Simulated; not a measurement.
# TmCoAu3: a trial structure relaxed, part 2 of 4

The task: take a trial cell of TmCoAu3 to zero force and stress.

DFT PBE, scalar-relativistic, plane waves, PAW; 4f electrons in the core of a trivalent norm-conserving potential. The steps go on from the part before.

## (3) Coarse relaxation

input.yaml

```yaml
crystal:
  lattice:
    - [4.3586897, 0.0, 0.0]
    - [0.0, 4.3586897, 0.0]
    - [0.0, 0.0, 4.3586897]
  atoms:
    - { symbol: Tm, position: [0.5, 0.5, 0.5] }
    - { symbol: Co, position: [0.0, 0.0, 0.0], spin: 3.0 }
    - { symbol: Au, position: [0.5, 0.0, 0.5] }
    - { symbol: Au, position: [0.0, 0.5, 0.5] }
    - { symbol: Au, position: [0.5, 0.5, 0.0] }
basis:
  ecutwfc: 690
kpoints:
  mp_grid: { grid: [4, 4, 4] }
hamiltonian:
  xc: pbe
  pseudopotentials:
    kind: paw
    paw: { Tm: "pseudopotentials/pbe/nc/lanthanide_3plus/Tm.nc.paw" }
scf:
  occupations: { method: gaussian, width: 0.1 }
  lower_state_search: "off"
output:
  forces: true
  stress: true
  eigenvalues: true
  populations: true
magnetization:
  spin_polarized: true
relax:
  adjacent_minimum: "off"
  f_tol: 0.04
  max_steps: 70
  cell: { stress_tol: 0.4 }
```

The run is started by

```
$ dft run input.yaml --threads 1 --pin off --max-ram 2560MiB --backend cpu --events-out ev --progress --plain --runs-dir out
```

What it wrote:

```text
Warning: RAYON_NUM_THREADS=1 ignored (pool sized by the plan → 1); use --threads N
Tm: read from a norm-conserving record beside PAW files; such a site has no one-centre terms, and under a hybrid no exact exchange with its core (scaled_semilocal), whatever hamiltonian.pseudopotentials.frozen_core_exchange says
Engine: dft, x86_64-unknown-linux-gnu
Pseudopotentials: kind: paw
Pseudopotential: Tm, nc, valence charge 11, recommended cutoff 680.284656 eV (normal), <dir>
Pseudopotential: Co, paw, valence charge 17, recommended cutoff 420 eV (normal), Co.paw
Pseudopotential: Au, paw, valence charge 19, recommended cutoff 420 eV (normal), Au.paw
Functional definition: PBE
  parameter kappa = 0.804
  parameter beta = 0.06672455060314922
  exchange = pbe_x(kappa = kappa, mu = beta*pi^2/3)
  correlation = pbe_c(beta = beta)
Crystal: 5 atoms, lattice volume = 82.807 Å³
Basis set: ecut = 690 eV, 3407 PW (Γ), exchange–correlation on 80×80×80 points (8 copies of the dense FFT grid, shifted against one another)
Bands: 53, of which v1, the nominal top of the filled ones, is band 43 counted from 1 (42 counted from 0)
Symmetry: 48 space group operations
Space group: Pm-3m (ITA 221), of the structure as read, at distance tolerance 4.4e-5 Å
Magnetic group: BNS 221.92 (UNI 1594), of the structure as read, at distance tolerance 4.4e-5 Å
k-points: 10 of 64
Non-local potential: Tm, projectors of the file, l = 0: 2, l = 1: 2, l = 2: 2, l = 3: 1
Non-local potential: Co, projectors of the file, l = 0: 3, l = 1: 2, l = 2: 3, l = 3: 1
Non-local potential: Au, projectors of the file, l = 0: 3, l = 1: 2, l = 2: 2, l = 3: 1
PAW form: soft (Blöchl's): semilocal exchange-correlation on the pseudo side does not see the compensation charge
PAW one-centre angular grid: Co, 590 points (default); XC on 64 Gauss nodes
PAW one-centre angular grid: Au, 590 points (default); XC on 64 Gauss nodes
Initial density: superposition of atomic densities (chi_scale 0.1, normalization cell, long waves kept (reshape's long-wave potential 0.00 eV rms))
Starting moments: Σ|m| = 3 μB on 1 of 5 sites
Initial wavefunctions: pseudopotential atomic-orbital guess
Functional: x = pbe(κ = 0.804, μ = 0.2195149727645171), c = pbe(β = 0.06672455060314922)
SCF iter   1: F=—  HF=-45821.542588 eV  |F-HF|=—  |Δ(HF+E_count)|=         —  Δρ=3.03e-1 (↑8.23e-2 ↓3.03e-1)  dr2=1.02e2  dr2_m=1.44e1  M=0.168 μB ∫|m|=0.296 μB  β_m=0.30  ethr=3.10e-3  ⟨swp⟩=6.2  Hψ=3804  notcnv=0
preconditioner: auto → Resta (q_TF=auto, 2.740 Å⁻¹)  ε∞=11.2  [insulator: Δε(μ)=0.133 eV  Ē_g=8.579 eV  σ=0.100 eV  W_gap=0.62  n_scr=26 (ndim 8)  ℏωp=27.4 eV  f_vac=0.000  D(μ)=2.23/eV (n_scr^D=18)  ε∞_Penn≈11.2]
spin=Collinear: Resta preconditioning applied to the charge; magnetization (m = ρ↑ − ρ↓) channel mixes plain (no charge-response kernel on spin).
SCF iter   2: F=—  HF=-45814.891504 eV  |F-HF|=—  |Δ(HF+E_count)|=    6.65e0  Δρ=2.24e-1 (↑1.39e-1 ↓2.24e-1)  dr2=9.96e1  dr2_m=1.56e0  M=3.814 μB ∫|m|=4.381 μB  β_m=0.30  ethr=3.10e-3  ⟨swp⟩=4.0  Hψ=2425  notcnv=0  defer=85
SCF iter   3: F=—  HF=-45809.178883 eV  |F-HF|=—  |Δ(HF+E_count)|=    5.71e0  Δρ=1.51e-1 (↑4.78e-2 ↓1.51e-1)  dr2=1.53e1  dr2_m=6.49e0  M=1.183 μB ∫|m|=1.416 μB  β_m=0.30  ethr=3.10e-3  ⟨swp⟩=3.2  Hψ=2410  notcnv=0  defer=73
SCF iter   4: F=—  HF=-45807.775567 eV  |F-HF|=—  |Δ(HF+E_count)|=    1.40e0  Δρ=6.17e-2 (↑6.17e-2 ↓3.94e-2)  dr2=6.99e0  dr2_m=1.26e-1  M=2.813 μB ∫|m|=3.057 μB  β_m=0.30  ethr=3.10e-3  ⟨swp⟩=3.0  Hψ=1852  notcnv=0  defer=86
SCF iter   5: F=—  HF=-45807.735395 eV  |F-HF|=—  |Δ(HF+E_count)|=   4.02e-2  Δρ=9.79e-2 (↑3.75e-2 ↓9.79e-2)  dr2=2.90e0  dr2_m=3.45e0  M=1.635 μB ∫|m|=1.917 μB  β_m=0.30  ethr=3.10e-3  ⟨swp⟩=2.5  Hψ=1506  notcnv=0  defer=65
SCF iter   6: F=—  HF=-45807.595142 eV  |F-HF|=—  |Δ(HF+E_count)|=   1.40e-1  Δρ=5.02e-2 (↑5.02e-2 ↓1.58e-2)  dr2=1.02e0  dr2_m=8.03e-1  M=2.425 μB ∫|m|=2.658 μB  β_m=0.30  ethr=3.10e-3  ⟨swp⟩=2.0  Hψ=1347  notcnv=0  defer=74
SCF iter   7: F=—  HF=-45807.561140 eV  |F-HF|=—  |Δ(HF+E_count)|=   3.40e-2  Δρ=5.24e-2 (↑4.60e-2 ↓5.24e-2)  dr2=3.35e-2  dr2_m=1.84e0  M=1.984 μB ∫|m|=2.342 μB  β_m=0.30  ethr=1.19e-3  ⟨swp⟩=1.9  Hψ=1315  notcnv=0  defer=67
SCF iter   8: F=—  HF=-45807.689131 eV  |F-HF|=—  |Δ(HF+E_count)|=   1.28e-1  Δρ=4.50e-2 (↑3.45e-2 ↓4.50e-2)  dr2=1.08e-1  dr2_m=1.20e0  M=1.920 μB ∫|m|=2.236 μB  β_m=0.30  ethr=3.95e-5  ⟨swp⟩=2.0  Hψ=1189  notcnv=0  defer=67
SCF iter   9: F=—  HF=-45807.759363 eV  |F-HF|=—  |Δ(HF+E_count)|=   7.02e-2  Δρ=3.14e-2 (↑2.64e-2 ↓3.14e-2)  dr2=3.09e-2  dr2_m=6.33e-1  M=1.919 μB ∫|m|=2.217 μB  β_m=0.30  ethr=3.95e-5  ⟨swp⟩=2.0  Hψ=1227  notcnv=0  defer=67
Mixer restart at iter 9: flushing history
spin-set hold released at iteration 9 (the charge has settled, or the pull on large starting moments outlasts its swing): the magnetisation degrees of freedom join the quasi-Newton model from the next iteration; the mixer history was flushed
SCF iter  10: F=—  HF=-45807.798621 eV  |F-HF|=—  |Δ(HF+E_count)|=   3.93e-2  Δρ=2.18e-2 (↑2.12e-2 ↓2.18e-2)  dr2=6.59e-3  dr2_m=3.51e-1  M=1.915 μB ∫|m|=2.197 μB  β_m=0.65  ethr=3.64e-5  ⟨swp⟩=1.9  Hψ=1127  notcnv=0  defer=67
SCF iter  11: F=—  HF=-45807.928196 eV  |F-HF|=—  |Δ(HF+E_count)|=   1.30e-1  Δρ=4.46e-2 (↑5.07e-3 ↓4.46e-2)  dr2=1.79e0  dr2_m=3.17e-1  M=1.486 μB ∫|m|=1.754 μB  β_m=0.32  ethr=7.76e-6  ⟨swp⟩=2.5  Hψ=2029  notcnv=0  defer=67  recentre
SCF iter  12: F=—  HF=-45807.850626 eV  |F-HF|=—  |Δ(HF+E_count)|=   7.76e-2  Δρ=5.80e-3 (↑5.80e-3 ↓7.57e-4)  dr2=1.17e-2  dr2_m=7.50e-3  M=1.886 μB ∫|m|=2.105 μB  β_m=0.67  ethr=7.76e-6  ⟨swp⟩=3.0  Hψ=2104  notcnv=0  defer=67
SCF iter  13: F=—  HF=-45807.851202 eV  |F-HF|=—  |Δ(HF+E_count)|=   5.76e-4  Δρ=2.66e-3 (↑6.42e-4 ↓2.66e-3)  dr2=4.96e-3  dr2_m=1.15e-3  M=1.877 μB ∫|m|=2.069 μB  β_m=0.84  ethr=7.76e-6  ⟨swp⟩=2.0  Hψ=1609  notcnv=0  defer=70
SCF iter  14: F=—  HF=-45807.851741 eV  |F-HF|=—  |Δ(HF+E_count)|=   5.39e-4  Δρ=2.43e-3 (↑7.44e-4 ↓2.43e-3)  dr2=6.71e-3  dr2_m=5.76e-4  M=1.881 μB ∫|m|=2.073 μB  β_m=0.92  ethr=5.84e-6  ⟨swp⟩=1.0  Hψ=981  notcnv=0  defer=70
SCF iter  15: F=—  HF=-45807.851309 eV  |F-HF|=—  |Δ(HF+E_count)|=   4.32e-4  Δρ=7.22e-4 (↑2.65e-4 ↓7.22e-4)  dr2=2.20e-4  dr2_m=1.75e-4  M=1.877 μB ∫|m|=2.061 μB  β_m=0.96  ethr=5.84e-6  ⟨swp⟩=1.9  Hψ=1047  notcnv=0  defer=70
SCF iter  16: F=—  HF=-45807.851333 eV  |F-HF|=—  |Δ(HF+E_count)|=   2.38e-5  Δρ=2.79e-4 (↑1.01e-4 ↓2.79e-4)  dr2=1.54e-5  dr2_m=2.27e-5  M=1.877 μB ∫|m|=2.060 μB  β_m=0.98  ethr=2.59e-7  ⟨swp⟩=1.5  Hψ=1019  notcnv=0  defer=70
SCF iter  17: F=—  HF=-45807.851535 eV  |F-HF|=—  |Δ(HF+E_count)|=   2.02e-4  Δρ=2.93e-4 (↑5.50e-5 ↓2.93e-4)  dr2=4.75e-5  dr2_m=1.37e-5  M=1.878 μB ∫|m|=2.061 μB  β_m=0.98  ethr=1.81e-8  ⟨swp⟩=2.0  Hψ=1777  notcnv=0  defer=70
SCF iter  18: F=—  HF=-45807.851672 eV  |F-HF|=—  |Δ(HF+E_count)|=   1.36e-4  Δρ=5.83e-4 (↑1.48e-4 ↓5.83e-4)  dr2=1.68e-4  dr2_m=9.55e-5  M=1.880 μB ∫|m|=2.061 μB  β_m=0.15  ethr=1.81e-8  ⟨swp⟩=2.2  Hψ=1787  notcnv=0  defer=70  recentre
SCF iter  19: F=—  HF=-45807.851684 eV  |F-HF|=—  |Δ(HF+E_count)|=   1.28e-5  Δρ=2.18e-4 (↑3.75e-5 ↓2.18e-4)  dr2=1.16e-5  dr2_m=9.28e-6  M=1.880 μB ∫|m|=2.061 μB  β_m=0.24  ethr=1.81e-8  ⟨swp⟩=2.0  Hψ=1537  notcnv=0  defer=70
SCF iter  20: F=—  HF=-45807.851809 eV  |F-HF|=—  |Δ(HF+E_count)|=   1.25e-4  Δρ=1.68e-4 (↑4.41e-5 ↓1.68e-4)  dr2=1.40e-5  dr2_m=5.63e-6  M=1.887 μB ∫|m|=2.064 μB  β_m=0.57  ethr=1.36e-8  ⟨swp⟩=3.1  Hψ=2437  notcnv=0  defer=70
SCF iter  21: F=—  HF=-45807.851829 eV  |F-HF|=—  |Δ(HF+E_count)|=   2.01e-5  Δρ=4.34e-5 (↑1.96e-5 ↓4.34e-5)  dr2=8.31e-7  dr2_m=4.57e-7  M=1.885 μB ∫|m|=2.062 μB  β_m=0.68  ethr=1.36e-8  ⟨swp⟩=2.5  Hψ=1807  notcnv=0  defer=70
SCF iter  22: F=—  HF=-45807.851787 eV  |F-HF|=—  |Δ(HF+E_count)|=   4.20e-5  Δρ=1.87e-4 (↑1.37e-5 ↓1.87e-4)  dr2=5.33e-6  dr2_m=6.72e-6  M=1.888 μB ∫|m|=2.063 μB  β_m=0.68  ethr=9.78e-10  ⟨swp⟩=3.1  Hψ=2447  notcnv=0  defer=70
SCF iter  23: F=—  HF=-45807.851825 eV  |F-HF|=—  |Δ(HF+E_count)|=   3.77e-5  Δρ=6.54e-5 (↑9.04e-6 ↓6.54e-5)  dr2=5.32e-7  dr2_m=8.66e-7  M=1.884 μB ∫|m|=2.062 μB  β_m=0.65  ethr=9.78e-10  ⟨swp⟩=3.4  Hψ=2453  notcnv=0  defer=70
SCF iter  24: F=—  HF=-45807.851832 eV  |F-HF|=—  |Δ(HF+E_count)|=   7.16e-6  Δρ=2.63e-5 (↑1.63e-6 ↓2.63e-5)  dr2=2.13e-7  dr2_m=1.26e-7  M=1.885 μB ∫|m|=2.062 μB  β_m=0.81  ethr=6.26e-10  ⟨swp⟩=3.0  Hψ=1830  notcnv=0  defer=70
SCF iter  25: F=—  HF=-45807.851832 eV  |F-HF|=—  |Δ(HF+E_count)|=   3.55e-7  Δρ=1.75e-5 (↑2.57e-6 ↓1.75e-5)  dr2=3.68e-8  dr2_m=6.19e-8  M=1.885 μB ∫|m|=2.062 μB  β_m=0.70  ethr=1.18e-10  ⟨swp⟩=10.8  Hψ=4082  notcnv=0
iter 26 did not close the SCF: its close was put off until two iterations running show no level that it waits for move by more than its bar (scf_convergence_deferred on its scf_iter line)
SCF iter  26: F=-45807.851833 eV  HF=-45807.851833 eV  |F-HF|=2.49e-9  |Δ(HF+E_count)|=   5.05e-7  Δρ=3.74e-6 (↑2.68e-7 ↓3.74e-6)  dr2=3.37e-9  dr2_m=2.61e-9  M=1.885 μB ∫|m|=2.062 μB  β_m=0.85  ethr=4.32e-11  ⟨swp⟩=5.0  Hψ=3881  notcnv=0
SCF iter  27: F=-45807.851833 eV  HF=-45807.851833 eV  |F-HF|=1.46e-11  |Δ(HF+E_count)|=   1.94e-8  Δρ=8.27e-8 (↑2.86e-8 ↓8.27e-8)  dr2=3.00e-12  dr2_m=1.06e-12  M=1.885 μB ∫|m|=2.062 μB  ethr=3.97e-12  ⟨swp⟩=1.1  Hψ=2981  notcnv=0
SCF 1 converged in 27 iterations: F = -45807.851833 eV  dr2 = 3.00e-12
relax step   1: F+E_penalty+E_count = -45807.85183295 eV  Δ(F+E_penalty+E_count) = +0.000e0 eV  max|allowed force component| = 4.575e-29 eV/Å  Δτ_max = 0.0000 Å  P = +80.257 GPa  Ω = 82.807 Å³  (27 SCF iters, dr2 threshold 1.00e-7 eV, accepted)
[... from here on, the SCF cycles and remarks between the steps are left out ...]
relax step   2: F+E_penalty+E_count = -45812.65683415 eV  Δ(F+E_penalty+E_count) = -4.805e0 eV  max|allowed force component| = 9.466e-29 eV/Å  Δτ_max = 0.0000 Å  P = +42.169 GPa  Ω = 95.791 Å³  energy of the carried Pulay correction = -9.082e-3 eV  (14 SCF iters, dr2 threshold 5.00e-7 eV, accepted)
relax step   3: F+E_penalty+E_count = -45815.25918877 eV  Δ(F+E_penalty+E_count) = -2.602e0 eV  max|allowed force component| = 2.524e-29 eV/Å  Δτ_max = 0.0000 Å  P = +20.126 GPa  Ω = 109.765 Å³  energy of the carried Pulay correction = -1.750e-2 eV  (10 SCF iters, dr2 threshold 5.00e-7 eV, accepted)
relax step   4: F+E_penalty+E_count = -45816.52263153 eV  Δ(F+E_penalty+E_count) = -1.263e0 eV  max|allowed force component| = 2.051e-29 eV/Å  Δτ_max = 0.0000 Å  P = +7.437 GPa  Ω = 125.446 Å³  energy of the carried Pulay correction = -2.563e-2 eV  (10 SCF iters, dr2 threshold 5.00e-7 eV, accepted)
relax step   5: F+E_penalty+E_count = -45816.88383137 eV  Δ(F+E_penalty+E_count) = -3.612e-1 eV  max|allowed force component| = 1.100e-28 eV/Å  Δτ_max = 0.0000 Å  P = +0.187 GPa  Ω = 142.554 Å³  energy of the carried Pulay correction = -3.326e-2 eV  (12 SCF iters, dr2 threshold 5.00e-7 eV, accepted)
relax step   6: F+E_penalty+E_count = -45817.20282962 eV  Δ(F+E_penalty+E_count) = -3.190e-1 eV  max|allowed force component| = 1.239e-28 eV/Å  Δτ_max = 0.0000 Å  P = +1.864 GPa  Ω = 142.554 Å³  stress off target by 1.86e0 GPa  SCF on the basis re-selected at this cell (its energy is not comparable with the rows above)  (10 SCF iters)
relax step   7: F+E_penalty+E_count = -45817.24182347 eV  Δ(F+E_penalty+E_count) = -3.899e-2 eV  max|allowed force component| = 1.916e-28 eV/Å  Δτ_max = 0.0000 Å  P = +0.233 GPa  Ω = 149.313 Å³  energy of the carried Pulay correction = -3.784e-3 eV  (12 SCF iters, dr2 threshold 5.00e-7 eV, accepted)
relax step   8: F+E_penalty+E_count = -45817.24563893 eV  Δ(F+E_penalty+E_count) = -3.815e-3 eV  max|allowed force component| = 1.121e-28 eV/Å  Δτ_max = 0.0000 Å  P = +0.236 GPa  Ω = 149.313 Å³  stress off target by 2.36e-1 GPa  SCF on the basis re-selected at this cell (its energy is not comparable with the rows above)  (9 SCF iters)
basis re-selected at this cell: Δ(F+E_penalty+E_count) = -3.815e-3 eV, ΔP = +0.003 GPa vs the last step (what re-selecting the basis moved, of the pressure what is left beyond the Pulay correction that the steps carried, after the strain that the cell walked since its last selection, with what the two solves' SCF thresholds leave and, on support functions, any second-order correction that the steps lacked; it is no measure of the basis error at this ecutwfc). The dense FFT grid was sized anew with the basis: this SCF ran on 48×48×48 points, the steps before it on 45×45×45, so part of this shift can come from that change (see relax.cell in the input reference). This SCF's stress stands 2.36e-1 GPa from its target on what of the cell is left free (relax.cell.stress_tol is 4.00e-1 GPa) and its largest allowed force component is 1.12e-28 eV/Å (relax.f_tol is 4.00e-2 eV/Å): within both
SCF converged after 9 iterations
Magnetization: 2.5643 μB (43.7822 up, 41.2178 down)
Absolute magnetization: 2.5656 μB (∫|ρ↑−ρ↓|)
Spin contamination: 0.0564 ħ² per cell (⟨S²⟩ above its minimum at these occupations)
Per-site moments (μB) at R_I (Å): [(0.0030456627760379992, 1.094192144423366), (2.3798583383184364, 1.5474213704856246), (0.025924737681798826, 1.0941921444233662), (0.025924737681798, 1.094192144423366), (0.02592473768179755, 1.0941921444233662)]
Free energy (F): -45817.245639 eV
Harris-Foulkes:  -45817.245639 eV  (|F-HF|=1.30e-9)
Internal energy: -45817.228345 eV  (E = F + TS)
E sigma→0 (E₀):  -45817.236992 eV
Entropy (-TS):   -0.017293 eV (-3.459 meV/atom)
Fermi energy:    8.784446 eV
--- Per-component energies (eV) ---
  E_band       = -1849.013909
  E_kinetic    = 2576.034198
  E_local      = -13137.173534  (includes V_loc(G=0)·N_el)
  E_nonlocal   = 675.854019
  E_hartree    = 5432.850254
  E_xc         = -1152.401834
  E_vxc        = -1230.370430  (∫ρ·V_xc dr)
  E_paw        = -30648.712348  (= ΣΔE_a)
  E_vpaw       = -1599.055551  (= ΣTr[D̂ρ^β])
  E_aug_tail   = 0.000153  (compensation charges beyond the density's cutoff)
  E_ewald      = -9563.679253
  E_smearing   = -0.017293  (= −TS)
  E_closure    = -0.000000  (closes the sum)
  Σ components = -45817.245639   (vs F -45817.245639, Δ=0.00e0)
--- Forces (eV/Å), atoms counted from 1 ---
  atom   1  Tm     0.00000000     0.00000000     0.00000000
  atom   2  Co     0.00000000    -0.00000000    -0.00000000
  atom   3  Au    -0.00000000     0.00000000     0.00000000
  atom   4  Au     0.00000000    -0.00000000     0.00000000
  atom   5  Au    -0.00000000     0.00000000     0.00000000
  max |Σ_I F_I| component: 2.37e-28 eV/Å
--- Stress (GPa, compression-positive) ---
        0.236272       0.000000       0.000000
        0.000000       0.236272       0.000000
        0.000000       0.000000       0.236272
  P = ⅓ Tr σ = 0.2363 GPa (2.363 kbar)
--- Band table (eV; the first three rows and the last of 20) ---
  k-point 0 ↑: bands = ["-96.4711", "-96.4710", "-96.4710", "-86.8913", "-50.2345", "-50.2345", "-50.2345", "-48.2413", "-48.2413", "-48.2413", "-47.7507", "-47.7507", "-47.7507", "-47.7502", "-47.7502", "-47.7502", "-44.1710", "-17.0812", "-17.0812", "-17.0812", "2.3154", "3.3979", "3.3979", "3.7785", "3.7785", "3.7785", "4.2706", "4.9720", "4.9720", "5.3799", "5.3799", "5.3799", "5.4341", "5.4341", "5.4341", "5.8756", "6.2364", "6.2364", "7.2564", "7.2564", "7.2564", "7.7623", "7.7623", "9.8878", "9.8878", "9.8878", "10.0914", "13.0372", "13.0372", "13.0372", "14.7880", "14.7880", "14.7880"]
[... 3 lines left out ...]
--- Relaxed structure (6 steps of the walk, 6 accepted, 2 SCFs on fresh bases) ---
  F+E_penalty+E_count = -45817.24563893 eV   max|allowed force component| = 1.121e-28 eV/Å   (the final SCF, on the basis selected at the relaxed cell)
  cell:  # Å, volume = 149.3134 Å³
    - [5.305174033567836, 5.115751414778602e-34, -2.824697251767945e-33]
    - [-4.110656725051506e-33, 5.305174033567837, 0.0]
    - [-2.824697251767945e-33, 0.0, 5.305174033567837]
  atoms:
    - { symbol: Tm, position: [0.49999999999999994, 0.49999999999999994, 0.49999999999999994] }
    - { symbol: Co, position: [2.465324772225153e-36, -1.2801277989403602e-36, 4.4301051919015395e-37] }
    - { symbol: Au, position: [0.49999999999999994, 8.486240464567538e-37, 0.49999999999999994] }
    - { symbol: Au, position: [-6.271187869002517e-37, 0.49999999999999994, 0.49999999999999994] }
    - { symbol: Au, position: [0.49999999999999994, 0.49999999999999994, -1.3232781745018828e-37] }
--- Löwdin populations: 5 sites ---
  site symbol       q [e]    m [muB]
     0     Tm     11.1235     0.0323
     1     Co     16.5133     2.4625
     2     Au     19.0251     0.0269
     3     Au     19.0251     0.0269
     4     Au     19.0251     0.0269
  spilling = 0.003386 (of n_electrons = 85.000000)
```

It took 3.3 min on 1 thread of Intel Xeon at 2.70GHz, shared host; peak memory 0.73 GiB.

Step by step:

```csv
step,E - E(step 1) (eV/cell),largest force component (eV/Å),pressure (GPa),volume (Å³)
1,0.0000,0.0000,80.26,82.81
2,-4.8050,0.0000,42.17,95.79
3,-7.4074,0.0000,20.13,109.77
4,-8.6708,0.0000,7.44,125.45
5,-9.0320,0.0000,0.19,142.55
6,-9.3510,0.0000,1.86,142.55
7,-9.3900,0.0000,0.23,149.31
8,-9.3938,0.0000,0.24,149.31
```

Step 1 is the start. Steps 6, 8 each repeat the geometry before them on a plane-wave basis chosen anew, so the energy can jump there without any move.

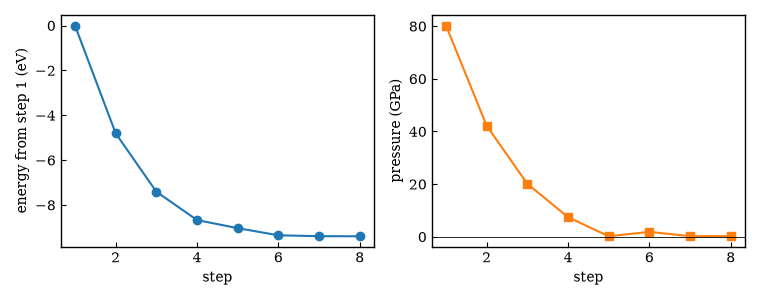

Energy and pressure along the relaxation.

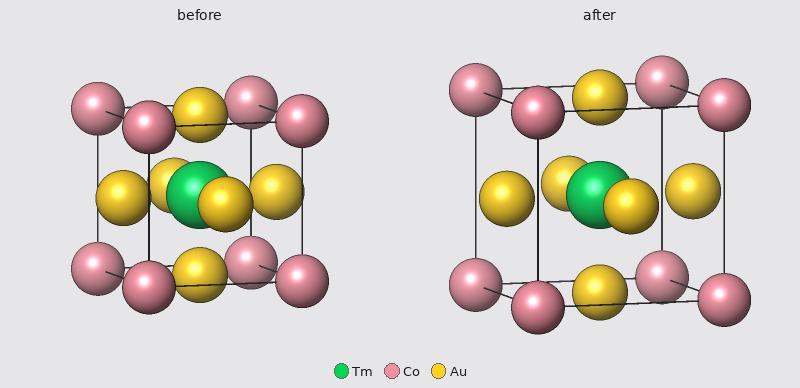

The structure before (left) and after (right) the relaxation, drawn at the same scale.

|  | before | after | change |
| --- | --- | --- | --- |
| a (Å) | 4.359 | 5.305 | +21.7 % |
| b (Å) | 4.359 | 5.305 | +21.7 % |
| c (Å) | 4.359 | 5.305 | +21.7 % |
| volume (Å³/atom) | 16.56 | 29.86 | +80.3 % |
| shortest distance (Å) | 2.179 | 2.653 | +21.7 % |
| space group (0.01 Å) | Pm-3m | Pm-3m | same |

Forces and stress were held to the start's 48 operations: a distortion of lower symmetry was not tested.

Per atom:

```
atom  moment in the atom's sphere (μB)  Löwdin electrons
 Tm1                              0.00             11.12
 Co2                              2.38             16.51
 Au3                              0.03             19.03
 Au4                              0.03             19.03
 Au5                              0.03             19.03
```

The Löwdin counts miss 0.29 of the 85 electrons, which the atomic orbitals do not span, so they are no charges.

[end of part 2 of 4]
